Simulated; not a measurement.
# Vibrational modes of Fe₄N

Fe₄N (space group Pm3̄m, No. 221), a = 3.691 Å. The arrows show how the atoms move in three of the vibrations at the zone centre; half a period later all arrows turn round. Modes computed with PBEsol by linear response (a plane-wave cutoff of 420 eV and 12 × 12 × 12 k-points), at the computed lattice constants.

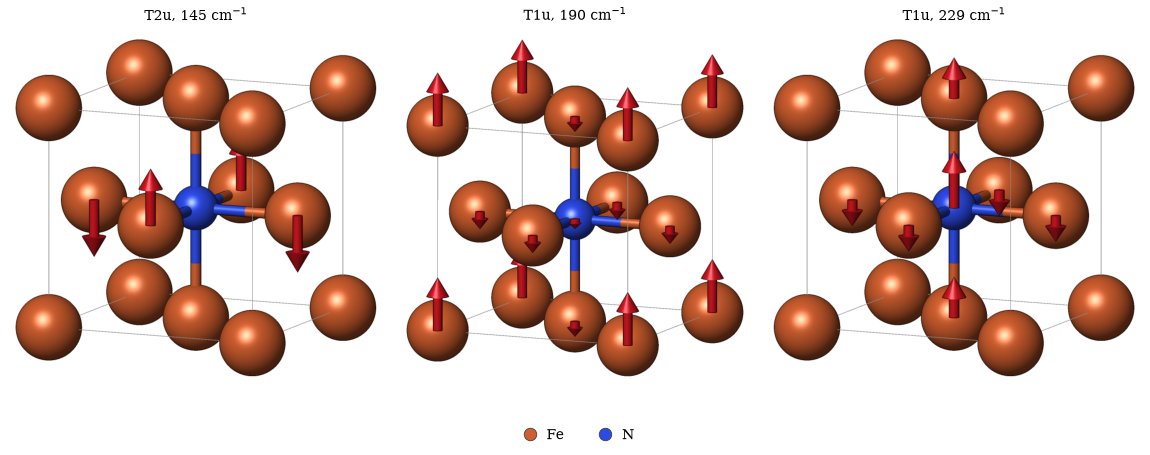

- The T2u mode at 145 cm⁻¹ is threefold, so the motion can also point elsewhere; in it the N atom stays at rest and the Fe atoms move.
- The T1u mode at 190 cm⁻¹ is threefold, so the motion can also point elsewhere; in it Fe has 99 % of the kinetic energy.
- The T1u mode at 229 cm⁻¹ is threefold, so the motion can also point elsewhere; in it Fe has 79 % of the kinetic energy.

The run is spin-polarised and ferromagnetic; other magnetic orders weren't compared here.

Cost of the run (DFPT phonons, PBEsol, spin-polarised, Fe4N, 5 atoms, k-mesh 12×12×12, cutoff 420 eV): 3.5 min of wall time on 4 threads of Arm Neoverse V2, shared host.
